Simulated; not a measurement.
**YB7: what a guessed cell relaxes into**

Aim: relax a trial structure of YB7 and see where it ends.

Program: an electronic-structure code. Level of theory: DFT PBE, scalar-relativistic, plane waves, PAW. These are calculated values, not measurements.

### 1 Starting point

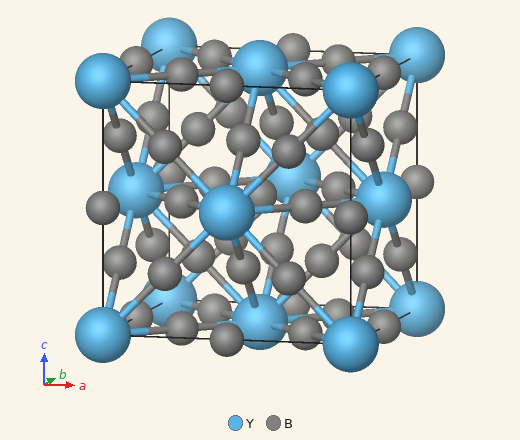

The starting structure, seen slightly off an axis (yttrium blue, boron grey). Atoms on the faces are drawn again on the opposite ones. The cell drawn here is the conventional one.

Structure file:

```
CELL_PARAMETERS angstrom
0.00000 3.26261 3.26261
3.26261 0.00000 3.26261
3.26261 3.26261 0.00000
ATOMIC_POSITIONS crystal
Y 0.00000 0.00000 0.00000
B 0.50000 0.50000 0.50000
B 0.00000 0.50000 0.00000
B 0.50000 0.00000 0.00000
B 0.00000 0.50000 0.50000
B 0.50000 0.00000 0.50000
B 0.00000 0.00000 0.50000
B 0.50000 0.50000 0.00000
```

A structure generator made this guess: species swapped into a database cell of SbPt7 (Fm-3m, No. 225), with Y on the Sb sites and B on the Pt sites. The dimensions are guesses.

### 2 A first look at the guess

Input file input.yaml:

```yaml
crystal:
  lattice:
    - [0.0, 3.26260738, 3.26260738]
    - [3.26260738, 0.0, 3.26260738]
    - [3.26260738, 3.26260738, 0.0]
  atoms:
    - { symbol: "Y", position: [0.0, 0.0, 0.0] }
    - { symbol: B, position: [0.5, 0.5, 0.5] }
    - { symbol: B, position: [0.0, 0.5, 0.0] }
    - { symbol: B, position: [0.5, 0.0, 0.0] }
    - { symbol: B, position: [0.0, 0.5, 0.5] }
    - { symbol: B, position: [0.5, 0.0, 0.5] }
    - { symbol: B, position: [0.0, 0.0, 0.5] }
    - { symbol: B, position: [0.5, 0.5, 0.0] }
basis:
  ecutwfc: 420
kpoints:
  mp_grid: { grid: [4, 4, 4] }
hamiltonian:
  xc: pbe
scf:
  occupations: { method: gaussian, width: 0.1 }
  lower_state_search: "off"
output:
  forces: true
  stress: true
  eigenvalues: true
```

The run is started by

```sh
$ dft run input.yaml --threads 1 --pin off --max-ram 2048MiB --backend cpu --events-out ev --progress --plain --runs-dir out
```

Standard output (excerpt; [...] marks lines left out):

```text
[...]
SCF converged after 6 iterations
Free energy (F): -4924.909625 eV
[...]
E sigma→0 (E₀):  -4924.902156 eV
Entropy (-TS):   -0.014939 eV (-1.867 meV/atom)
Fermi energy:    12.155701 eV
[...]
--- Forces (eV/Å), atoms counted from 1 ---
  atom   1  Y     -0.00000000     0.00000000    -0.00000000
  atom   2  B      0.00000000    -0.00000000    -0.00000000
  atom   3  B      0.00000000    -0.00000000     0.00000000
  atom   4  B      0.00000000    -0.00000000    -0.00000000
  atom   5  B      0.00000000    -0.00000000    -0.00000000
  atom   6  B      0.00000000     0.00000000    -0.00000000
  atom   7  B      0.00000000     0.00000000     0.00000000
  atom   8  B      0.00000000    -0.00000000     0.00000000
[...]
--- Stress (GPa, compression-positive) ---
       11.493017      -0.000000      -0.000000
        0.000000      11.493017       0.000000
       -0.000000      -0.000000      11.493017
  P = ⅓ Tr σ = 11.4930 GPa (114.930 kbar)
--- Band table (eV; the first three rows and the last of 8) ---
  k-point 0: bands = ["-27.5243", "-8.4554", "-8.4554", "-8.4554", "-1.7451", "5.2578", "5.8531", "5.8531", "5.8531", "6.1606", "6.1606", "6.1606", "9.0581", "9.3121", "9.3121", "10.3781", "10.3781", "10.3781", "16.0343", "16.0343", "16.0343", "18.5976", "18.5976"]
[...]
```

Wall time 0.77 s (1 thread of Intel Xeon Platinum 8488C (Sapphire Rapids), shared host); peak memory 0.37 GiB.

The probe gives pressure 11.5 GPa, largest force 0.00 eV/Å, gap on this mesh none (metal). A cheap, loose relaxation comes first.

### 3 A loose first relaxation

Edit input.yaml of step 2 so:

```diff
@@ -27 +27,6 @@
   eigenvalues: true
+relax:
+  adjacent_minimum: "off"
+  f_tol: 0.04
+  max_steps: 70
+  cell: { stress_tol: 0.4 }
```

The run is started by

```sh
$ dft run input.yaml --threads 1 --pin off --max-ram 2048MiB --backend cpu --events-out ev --progress --plain --runs-dir out
```

Standard output:

```text
Warning: RAYON_NUM_THREADS=1 ignored (pool sized by the plan → 1); use --threads N
Engine: dft, x86_64-unknown-linux-gnu
Pseudopotentials: kind: paw
Pseudopotential: Y, paw, valence charge 11, recommended cutoff 420 eV (normal), Y.paw
Pseudopotential: B, paw, valence charge 3, recommended cutoff 420 eV (normal), B.paw
Functional definition: PBE
  parameter kappa = 0.804
  parameter beta = 0.06672455060314922
  exchange = pbe_x(kappa = kappa, mu = beta*pi^2/3)
  correlation = pbe_c(beta = beta)
Crystal: 8 atoms, lattice volume = 69.458 Å³
Basis set: ecut = 420 eV, 1363 PW (Γ), exchange–correlation on 64×64×64 points (8 copies of the dense FFT grid, shifted against one another)
Bands: 24, of which v1, the nominal top of the filled ones, is band 16 counted from 1 (15 counted from 0)
Symmetry: 48 space group operations
Space group: Fm-3m (ITA 225), of the structure as read, at distance tolerance 4.1e-5 Å
k-points: 8 of 64
Non-local potential: Y, projectors of the file, l = 0: 3, l = 1: 2, l = 2: 2, l = 3: 1
Non-local potential: B, projectors of the file, l = 0: 2, l = 1: 2, l = 2: 1
PAW form: soft (Blöchl's): semilocal exchange-correlation on the pseudo side does not see the compensation charge
PAW one-centre angular grid: Y, 590 points (default); XC on 64 Gauss nodes
PAW one-centre angular grid: B, 110 points (default); XC on 64 Gauss nodes
Initial density: superposition of atomic densities (neutral atoms: chi_scale 0, normalization atom), corrected by the library's trained network
Initial wavefunctions: pseudopotential atomic-orbital guess
Functional: x = pbe(κ = 0.804, μ = 0.2195149727645171), c = pbe(β = 0.06672455060314922)
SCF iter   1: F=—  HF=-4924.924973 eV  |F-HF|=—  |Δ(HF+E_count)|=         —  Δρ=6.41e-3  dr2=5.65e-2  ethr=1.77e-3  ⟨swp⟩=4.4  Hψ=873  notcnv=0  defer=2
preconditioner: auto → Kerker (q_TF=auto, 2.398 Å⁻¹)  [metal: Δε(μ)=0.103 eV  Ē_g=11.142 eV  σ=0.100 eV  W_gap=0.47  n_scr=14 (ndim 8)  ℏωp=24.4 eV  f_vac=0.000  D(μ)=2.60/eV (n_scr^D=14)]
SCF iter   2: F=—  HF=-4924.913966 eV  |F-HF|=—  |Δ(HF+E_count)|=   1.10e-2  Δρ=3.57e-3  dr2=1.46e-2  ethr=1.77e-4  ⟨swp⟩=1.0  Hψ=256  notcnv=0  defer=5
preconditioner: auto → none  [insulator: Δε(μ)=0.208 eV  Ē_g=11.173 eV  σ=0.100 eV  W_gap=0.51  n_scr=14 (ndim 8)  ℏωp=24.4 eV  f_vac=0.000  D(μ)=2.85/eV (n_scr^D=26)  ε∞_Penn≈5.8]
SCF iter   3: F=—  HF=-4924.909622 eV  |F-HF|=—  |Δ(HF+E_count)|=   4.34e-3  Δρ=2.92e-4  dr2=7.77e-5  ethr=4.57e-5  ⟨swp⟩=2.0  Hψ=246  notcnv=0  defer=5
SCF iter   4: F=—  HF=-4924.909631 eV  |F-HF|=—  |Δ(HF+E_count)|=   8.23e-6  Δρ=1.39e-4  dr2=1.99e-5  ethr=2.43e-7  ⟨swp⟩=2.0  Hψ=293  notcnv=0  defer=5
SCF iter   5: F=—  HF=-4924.909625 eV  |F-HF|=—  |Δ(HF+E_count)|=   5.60e-6  Δρ=3.28e-5  dr2=2.87e-7  ethr=6.21e-8  ⟨swp⟩=2.0  Hψ=267  notcnv=0  defer=5
SCF iter   6: F=-4924.909625 eV  HF=-4924.909625 eV  |F-HF|=2.36e-10  |Δ(HF+E_count)|=   6.66e-8  Δρ=2.09e-6  dr2=1.45e-9  ethr=3.13e-10  ⟨swp⟩=8.0  Hψ=844  notcnv=0
SCF 1 converged in 6 iterations: F = -4924.909625 eV  dr2 = 1.45e-9
relax step   1: F+E_penalty+E_count = -4924.90962515 eV  Δ(F+E_penalty+E_count) = +0.000e0 eV  max|allowed force component| = 1.540e-29 eV/Å  Δτ_max = 0.0000 Å  P = +11.493 GPa  Ω = 69.458 Å³  (6 SCF iters, dr2 threshold 1.00e-7 eV, accepted)
Crystal: 8 atoms, lattice volume = 73.386 Å³
Basis set: ecut = 420 eV, 1459 PW (Γ), exchange–correlation on 64×64×64 points (8 copies of the dense FFT grid, shifted against one another)
Initial density: handed on by an earlier stage of this run
Initial wavefunctions: those handed on with the density
iter 1 solved again at ethr=1.72e-4 eV; its pass at ethr=3.10e-3 eV (dr2=5.49e-2 eV) is discarded
SCF iter   1: F=—  HF=-4925.091441 eV  |F-HF|=—  |Δ(HF+E_count)|=         —  Δρ=5.19e-3  dr2=5.40e-2  ethr=1.72e-4  ⟨swp⟩=1.1  Hψ=1074  notcnv=0
preconditioner: auto → none  [insulator: Δε(μ)=0.119 eV  Ē_g=10.839 eV  σ=0.100 eV  W_gap=0.57  n_scr=14 (ndim 8)  ℏωp=23.7 eV  f_vac=0.000  D(μ)=3.94/eV (n_scr^D=26)  ε∞_Penn≈5.8]
SCF iter   2: F=—  HF=-4925.077313 eV  |F-HF|=—  |Δ(HF+E_count)|=   1.41e-2  Δρ=1.20e-3  dr2=1.34e-3  ethr=1.69e-4  ⟨swp⟩=2.8  Hψ=277  notcnv=0
SCF iter   3: F=—  HF=-4925.077028 eV  |F-HF|=—  |Δ(HF+E_count)|=   2.84e-4  Δρ=3.65e-4  dr2=4.16e-5  ethr=4.19e-6  ⟨swp⟩=2.4  Hψ=258  notcnv=0
SCF iter   4: F=—  HF=-4925.077066 eV  |F-HF|=—  |Δ(HF+E_count)|=   3.77e-5  Δρ=8.77e-5  dr2=3.29e-6  ethr=1.30e-7  ⟨swp⟩=2.8  Hψ=313  notcnv=0
iter 5 did not close the SCF: its close was put off for the readings that it lacked (scf_convergence_deferred on its scf_iter line)
SCF iter   5: F=-4925.077066 eV  HF=-4925.077066 eV  |F-HF|=1.45e-9  |Δ(HF+E_count)|=   2.84e-7  Δρ=1.08e-5  dr2=3.35e-8  ethr=1.03e-8  ⟨swp⟩=2.4  Hψ=287  notcnv=0
SCF iter   6: F=-4925.077066 eV  HF=-4925.077066 eV  |F-HF|=1.86e-10  |Δ(HF+E_count)|=   1.04e-8  Δρ=1.63e-6  dr2=5.17e-10  ethr=1.05e-10  ⟨swp⟩=1.4  Hψ=606  notcnv=0
SCF 2 converged in 6 iterations: F = -4925.077066 eV  dr2 = 5.17e-10
relax step   2: F+E_penalty+E_count = -4925.07706612 eV  Δ(F+E_penalty+E_count) = -1.674e-1 eV  max|allowed force component| = 1.327e-30 eV/Å  Δτ_max = 0.0000 Å  P = +3.109 GPa  Ω = 73.386 Å³  energy of the carried Pulay correction = -5.527e-3 eV  (6 SCF iters, dr2 threshold 8.00e-7 eV, accepted)
Crystal: 8 atoms, lattice volume = 74.957 Å³
iter 1 solved again at ethr=2.52e-5 eV; its pass at ethr=3.10e-3 eV (dr2=8.07e-3 eV) is discarded
SCF iter   1: F=—  HF=-4925.094936 eV  |F-HF|=—  |Δ(HF+E_count)|=         —  Δρ=1.99e-3  dr2=8.06e-3  ethr=2.52e-5  ⟨swp⟩=1.5  Hψ=1010  notcnv=0
preconditioner: auto → Kerker (q_TF=auto, 2.367 Å⁻¹)  [metal: Δε(μ)=0.077 eV  Ē_g=10.754 eV  σ=0.100 eV  W_gap=0.42  n_scr=14 (ndim 8)  ℏωp=23.5 eV  f_vac=0.000  D(μ)=5.51/eV (n_scr^D=58)]
SCF iter   2: F=—  HF=-4925.093276 eV  |F-HF|=—  |Δ(HF+E_count)|=   1.66e-3  Δρ=8.97e-4  dr2=1.71e-3  ethr=2.52e-5  ⟨swp⟩=1.1  Hψ=193  notcnv=0
SCF iter   3: F=—  HF=-4925.092783 eV  |F-HF|=—  |Δ(HF+E_count)|=   4.94e-4  Δρ=1.89e-4  dr2=4.25e-5  ethr=5.33e-6  ⟨swp⟩=2.8  Hψ=279  notcnv=0
SCF iter   4: F=—  HF=-4925.092803 eV  |F-HF|=—  |Δ(HF+E_count)|=   2.01e-5  Δρ=4.14e-5  dr2=9.35e-7  ethr=1.33e-7  ⟨swp⟩=2.1  Hψ=272  notcnv=0
SCF iter   5: F=-4925.092803 eV  HF=-4925.092803 eV  |F-HF|=2.07e-8  |Δ(HF+E_count)|=   1.14e-7  Δρ=6.46e-6  dr2=4.10e-8  ethr=2.50e-9  ⟨swp⟩=5.4  Hψ=793  notcnv=0
SCF 3 converged in 5 iterations: F = -4925.092803 eV  dr2 = 4.10e-8
relax step   3: F+E_penalty+E_count = -4925.09280304 eV  Δ(F+E_penalty+E_count) = -1.574e-2 eV  max|allowed force component| = 1.422e-30 eV/Å  Δτ_max = 0.0000 Å  P = +0.619 GPa  Ω = 74.957 Å³  energy of the carried Pulay correction = -7.654e-3 eV  (5 SCF iters, dr2 threshold 8.00e-7 eV, accepted)
Crystal: 8 atoms, lattice volume = 75.389 Å³
iter 1 solved again at ethr=1.88e-6 eV; its pass at ethr=3.10e-3 eV (dr2=6.03e-4 eV) is discarded
SCF iter   1: F=—  HF=-4925.093211 eV  |F-HF|=—  |Δ(HF+E_count)|=         —  Δρ=5.54e-4  dr2=6.14e-4  ethr=1.88e-6  ⟨swp⟩=2.0  Hψ=910  notcnv=0
preconditioner: auto → Kerker (q_TF=auto, 2.365 Å⁻¹)  [metal: Δε(μ)=0.066 eV  Ē_g=10.737 eV  σ=0.100 eV  W_gap=0.36  n_scr=14 (ndim 8)  ℏωp=23.4 eV  f_vac=0.000  D(μ)=5.91/eV (n_scr^D=64)]
SCF iter   2: F=—  HF=-4925.093115 eV  |F-HF|=—  |Δ(HF+E_count)|=   9.62e-5  Δρ=2.49e-4  dr2=1.29e-4  ethr=1.88e-6  ⟨swp⟩=1.1  Hψ=193  notcnv=0
SCF iter   3: F=—  HF=-4925.093077 eV  |F-HF|=—  |Δ(HF+E_count)|=   3.75e-5  Δρ=5.21e-5  dr2=3.43e-6  ethr=4.02e-7  ⟨swp⟩=2.8  Hψ=279  notcnv=0
SCF iter   4: F=-4925.093077 eV  HF=-4925.093077 eV  |F-HF|=2.96e-8  |Δ(HF+E_count)|=   6.87e-7  Δρ=1.17e-5  dr2=8.84e-8  ethr=2.50e-9  ⟨swp⟩=5.4  Hψ=803  notcnv=0
SCF 4 converged in 4 iterations: F = -4925.093077 eV  dr2 = 8.84e-8
relax step   4: F+E_penalty+E_count = -4925.09307667 eV  Δ(F+E_penalty+E_count) = -2.736e-4 eV  max|allowed force component| = 1.339e-30 eV/Å  Δτ_max = 0.0000 Å  P = +0.017 GPa  Ω = 75.389 Å³  energy of the carried Pulay correction = -8.231e-3 eV  (4 SCF iters, dr2 threshold 8.00e-7 eV, accepted)
Initial wavefunctions: pseudopotential atomic-orbital guess (no wavefunctions were taken with the density)
iter 1 solved again at ethr=1.19e-8 eV; its pass at ethr=3.10e-3 eV (dr2=3.82e-6 eV) is discarded
SCF iter   1: F=—  HF=-4925.102909 eV  |F-HF|=—  |Δ(HF+E_count)|=         —  Δρ=1.88e-4  dr2=2.78e-6  ethr=1.19e-8  ⟨swp⟩=3.4  Hψ=1360  notcnv=0
preconditioner: auto → Kerker (q_TF=auto, 2.365 Å⁻¹)  [metal: Δε(μ)=0.065 eV  Ē_g=10.741 eV  σ=0.100 eV  W_gap=0.36  n_scr=14 (ndim 8)  ℏωp=23.4 eV  f_vac=0.000  D(μ)=5.89/eV (n_scr^D=64)]
SCF iter   2: F=—  HF=-4925.102955 eV  |F-HF|=—  |Δ(HF+E_count)|=   4.60e-5  Δρ=1.02e-4  dr2=8.27e-7  ethr=8.68e-9  ⟨swp⟩=2.0  Hψ=289  notcnv=0
SCF iter   3: F=—  HF=-4925.102961 eV  |F-HF|=—  |Δ(HF+E_count)|=   6.40e-6  Δρ=5.68e-6  dr2=1.42e-8  ethr=2.58e-9  ⟨swp⟩=2.0  Hψ=289  notcnv=0
SCF iter   4: F=-4925.102961 eV  HF=-4925.102961 eV  |F-HF|=1.21e-10  |Δ(HF+E_count)|=   2.41e-9  Δρ=7.11e-7  dr2=3.46e-10  ethr=1.60e-11  ⟨swp⟩=4.9  Hψ=654  notcnv=0
SCF 5 converged in 4 iterations: F = -4925.102961 eV  dr2 = 3.46e-10
relax step   5: F+E_penalty+E_count = -4925.10296144 eV  Δ(F+E_penalty+E_count) = -9.885e-3 eV  max|allowed force component| = 1.109e-30 eV/Å  Δτ_max = 0.0000 Å  P = +0.119 GPa  Ω = 75.389 Å³  stress off target by 1.19e-1 GPa  SCF on the basis re-selected at this cell (its energy is not comparable with the rows above)  (4 SCF iters)
basis re-selected at this cell: Δ(F+E_penalty+E_count) = -9.885e-3 eV, ΔP = +0.102 GPa vs the last step (what re-selecting the basis moved, of the pressure what is left beyond the Pulay correction that the steps carried, after the strain that the cell walked since its last selection, with what the two solves' SCF thresholds leave and, on support functions, any second-order correction that the steps lacked; it is no measure of the basis error at this ecutwfc). This SCF's stress stands 1.19e-1 GPa from its target on what of the cell is left free (relax.cell.stress_tol is 4.00e-1 GPa) and its largest allowed force component is 1.11e-30 eV/Å (relax.f_tol is 4.00e-2 eV/Å): within both
SCF converged after 4 iterations
Free energy (F): -4925.102961 eV
Harris-Foulkes:  -4925.102961 eV  (|F-HF|=1.21e-10)
Internal energy: -4925.073529 eV  (E = F + TS)
E sigma→0 (E₀):  -4925.088245 eV
Entropy (-TS):   -0.029432 eV (-3.679 meV/atom)
Fermi energy:    10.912258 eV
--- Per-component energies (eV) ---
  E_band       = 24.108963
  E_kinetic    = 610.508884
  E_local      = -630.325855  (includes V_loc(G=0)·N_el)
  E_nonlocal   = 140.183730
  E_hartree    = 215.692291
  E_xc         = -390.149688
  E_vxc        = -456.131629  (∫ρ·V_xc dr)
  E_paw        = -3374.521909  (= ΣΔE_a)
  E_vpaw       = -71.510936  (= ΣTr[D̂ρ^β])
  E_aug_tail   = -0.000010  (compensation charges beyond the density's cutoff)
  E_ewald      = -1496.460972
  E_smearing   = -0.029432  (= −TS)
  E_closure    = 0.000000  (closes the sum)
  Σ components = -4925.102961   (vs F -4925.102961, Δ=0.00e0)
--- Forces (eV/Å), atoms counted from 1 ---
  atom   1  Y     -0.00000000     0.00000000    -0.00000000
  atom   2  B      0.00000000     0.00000000     0.00000000
  atom   3  B      0.00000000    -0.00000000     0.00000000
  atom   4  B      0.00000000    -0.00000000     0.00000000
  atom   5  B      0.00000000    -0.00000000     0.00000000
  atom   6  B      0.00000000     0.00000000     0.00000000
  atom   7  B      0.00000000     0.00000000    -0.00000000
  atom   8  B     -0.00000000    -0.00000000     0.00000000
  max |Σ_I F_I| component: 2.70e-30 eV/Å
--- Stress (GPa, compression-positive) ---
        0.118870       0.000000       0.000000
       -0.000000       0.118870      -0.000000
        0.000000      -0.000000       0.118870
  P = ⅓ Tr σ = 0.1189 GPa (1.189 kbar)
--- Band table (eV; the first three rows and the last of 8) ---
  k-point 0: bands = ["-28.8767", "-9.6258", "-9.6258", "-9.6258", "-2.2888", "4.6473", "4.8810", "4.8810", "4.8810", "5.4687", "5.4687", "5.4687", "7.8077", "8.1735", "8.1735", "9.1092", "9.1092", "9.1092", "14.6706", "14.6706", "14.6706", "16.9779", "16.9779", "16.9779"]
  k-point 1: bands = ["-28.8761", "-9.6929", "-9.6277", "-9.6277", "-1.6158", "2.2143", "4.2975", "4.2975", "4.6200", "5.9784", "5.9784", "7.3432", "8.1829", "8.2730", "8.2730", "10.1087", "10.4469", "10.4469", "12.7570", "12.7570", "15.0586", "15.1107", "16.4320", "16.4320"]
  k-point 2: bands = ["-28.8754", "-9.7563", "-9.6296", "-9.6296", "0.0167", "0.0901", "3.8961", "3.8961", "4.5746", "5.9894", "6.7121", "6.7121", "8.0907", "8.0907", "11.0928", "11.0928", "11.2174", "11.8375", "13.1288", "13.1288", "14.0020", "14.7923", "14.8198", "14.8198"]
  k-point 7: bands = ["-28.8750", "-9.6985", "-9.6985", "-9.6582", "0.6242", "1.3279", "1.3279", "2.4436", "5.7578", "5.7578", "6.9947", "8.1663", "8.2359", "10.2029", "10.6104", "10.6104", "10.8763", "12.4180", "12.4180", "12.7528", "14.5745", "14.6768", "14.9224", "14.9224"]
--- Relaxed structure (4 steps of the walk, 4 accepted, 1 SCFs on fresh bases) ---
  F+E_penalty+E_count = -4925.10296144 eV   max|allowed force component| = 1.109e-30 eV/Å   (the final SCF, on the basis selected at the relaxed cell)
  cell:  # Å, volume = 75.3891 Å³
    - [1.146458654721169e-34, 3.3529437885982323, 3.3529437885982323]
    - [3.3529437885982323, 3.1846075732400815e-34, 3.3529437885982323]
    - [3.3529437885982323, 3.3529437885982323, 3.5667604230269136e-34]
  atoms:
    - { symbol: Y, position: [-2.6363834181044437e-34, 3.4019338217289187e-34, 3.143675854241143e-34] }
    - { symbol: B, position: [0.5, 0.5, 0.5] }
    - { symbol: B, position: [0.0, 0.5, 0.0] }
    - { symbol: B, position: [0.5, 0.0, 0.0] }
    - { symbol: B, position: [0.0, 0.5, 0.5] }
    - { symbol: B, position: [0.5, 0.0, 0.5] }
    - { symbol: B, position: [2.551817072911427e-35, 2.551817072911427e-35, 0.5] }
    - { symbol: B, position: [0.5, 0.5, 0.0] }
```

It took 3.6 s on 1 thread of Intel Xeon Platinum 8488C (Sapphire Rapids), shared host; peak memory 0.39 GiB.

The steps of the relaxation:

| step | energy from step 1 (eV/cell) | largest force component (eV/Å) | pressure (GPa) | volume (Å³) |
| --- | --- | --- | --- | --- |
| 1 | 0.0000 | 0.0000 | 11.49 | 69.46 |
| 2 | -0.1674 | 0.0000 | 3.11 | 73.39 |
| 3 | -0.1832 | 0.0000 | 0.62 | 74.96 |
| 4 | -0.1835 | 0.0000 | 0.02 | 75.39 |
| 5 | -0.1933 | 0.0000 | 0.12 | 75.39 |

Step 1 is the start. Step 5 repeats the geometry before it on a plane-wave basis chosen anew for that cell, so its energy need not be comparable with the rows above.

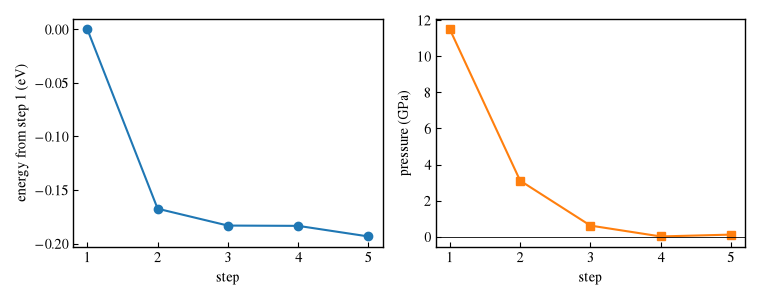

Energy and pressure along the relaxation.

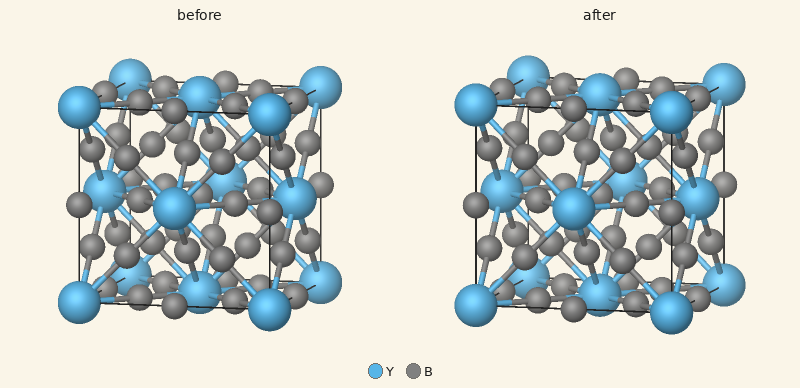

The structure before (left) and after (right) the relaxation, drawn at the same scale.

Lengths and angles in the start's conventional setting:

|  | before | after | change |
| --- | --- | --- | --- |
| a (Å) | 6.525 | 6.706 | +2.8 % |
| b (Å) | 6.525 | 6.706 | +2.8 % |
| c (Å) | 6.525 | 6.706 | +2.8 % |
| volume (Å³/atom) | 8.68 | 9.42 | +8.5 % |
| shortest distance (Å) | 2.307 | 2.371 | +2.8 % |
| space group (0.01 Å) | Fm-3m | Fm-3m | same |

Forces and stress were held to the start's 48 operations: a distortion of lower symmetry was not tested.

(Part 1 of 2 ends here.)
